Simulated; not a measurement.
In doubt: masses and optical values from hybrid runs of this build are listed as unsure (in some of the runs), which bears on the screening that GW takes from such a start.

NaI (Fm-3m), computed twice by G0W0.

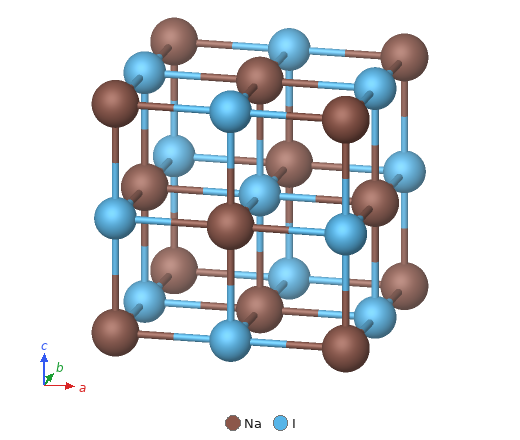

The structure (sodium brown, iodine blue). Some periodic images of atoms are drawn too.

```xyz
2
Lattice="0.0000 3.2364 3.2364 3.2364 0.0000 3.2364 3.2364 3.2364 0.0000" Properties=species:S:1:pos:R:3 pbc="T T T"
Na    0.0000    0.0000    0.0000
I     3.2364    3.2364    3.2364
```

The cell and positions come from the Crystallography Open Database and are kept as given unless a step says otherwise. Spin-orbit coupling is left out unless a run names it. PAW set soft_2, made with PBE.

The first (start HSE06, 4×4×4 mesh, 202 empty bands, screening to 120 eV; 1 × NVIDIA H100 80GB HBM3 (shared by 6 runs) with 3 threads of AMD EPYC 7R13 (Zen 3), shared host) gave, on its mesh: starting gap 4.68 eV, G0W0 gap 6.11 eV, RPA ε∞ (mean) 2.80, 25 s.

The second changes start from HSE06 to PBE and frequency model from contour deformation to plasmon pole. What does it give?

It gave: starting gap 3.64 eV, G0W0 gap 5.63 eV, RPA ε∞ (mean) 3.21, 9.9 s. The G0W0 gap moves by −0.49 eV, −1.03 eV from the start and +0.55 eV from the correction. Σc changes by +0.25 eV at the valence top and −0.12 eV at the conduction bottom, and Σx − Vxc between them by +0.92 eV.

Limits: not at the basis limit; no spin-orbit coupling.

[Paths, hosts, dates, memory and timing lines, banners, echoed tables and standing remarks are left out of the program output.]

[Logs are printed without paths, hosts, clocks, repeated set-up lines and the standing remarks that a program may print on its own settings, such as how far it seeks lower states.]

[Runs of the session that timed out or met a known fault of the program may be left out.]

[Cells called generated may have been cut or substituted from an entry of the Crystallography Open Database or the Materials Project.]

[Hosts, paths, dates, database ids (printed as entryN), source tags and the programs' standing remarks are cut or masked in the printed files.]
